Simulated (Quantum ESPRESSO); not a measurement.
# X-ray emission from the valence band of 1T-Tl₂O monolayer

1T-Tl₂O monolayer, a = 3.350 Å in the plane. Calculated in Quantum ESPRESSO with the LDA functional (a plane-wave cutoff of 544 eV and 12 × 12 × 1 k-points). Each emission line was made from the density of states around the emitting atom, broadened by 0.8 eV (Gaussian, full width), by the core hole's lifetime and by 0.08 eV more for each eV of depth, for the lifetime of the hole that is left in the band, without transition matrix elements; energies count from the valence-band top, not from the core level.

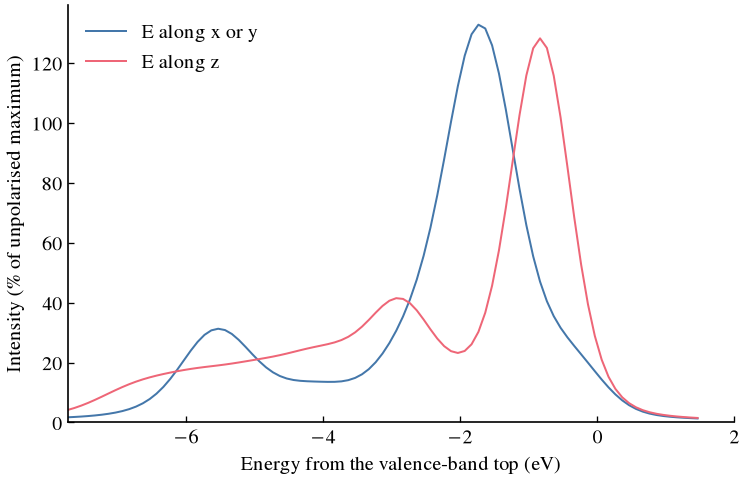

Peaks of over 60 % of a curve's maximum lie at −1.7 eV with E along x or y; −0.8 eV with E along z. The O K line shows p states of O, and light polarised along an axis picks the p orbitals that point along it. The difference between the curves is the anisotropy of these orbitals in the crystal.

Spin–orbit coupling is left out. It splits the 6p states of Tl by over 1 eV, so the real states there look different.

Wall times in the study that this comes from, which may hold more runs than are used here (LDA, Tl2O, 3 atoms, k-mesh 12×12×1, cutoff 544.2 eV), all on 4 MPI ranks of Intel Xeon Platinum 8488C (Sapphire Rapids), shared host:

| program | run | wall time |
| --- | --- | --- |
| Quantum ESPRESSO's pw.x | SCF | 53 s |
| Quantum ESPRESSO's projwfc.x | projections | 1.9 s |

Each time is that of one step. Some steps read the files of earlier runs, which need not all be listed here.

[This study's Quantum ESPRESSO runs used version 7.5.]
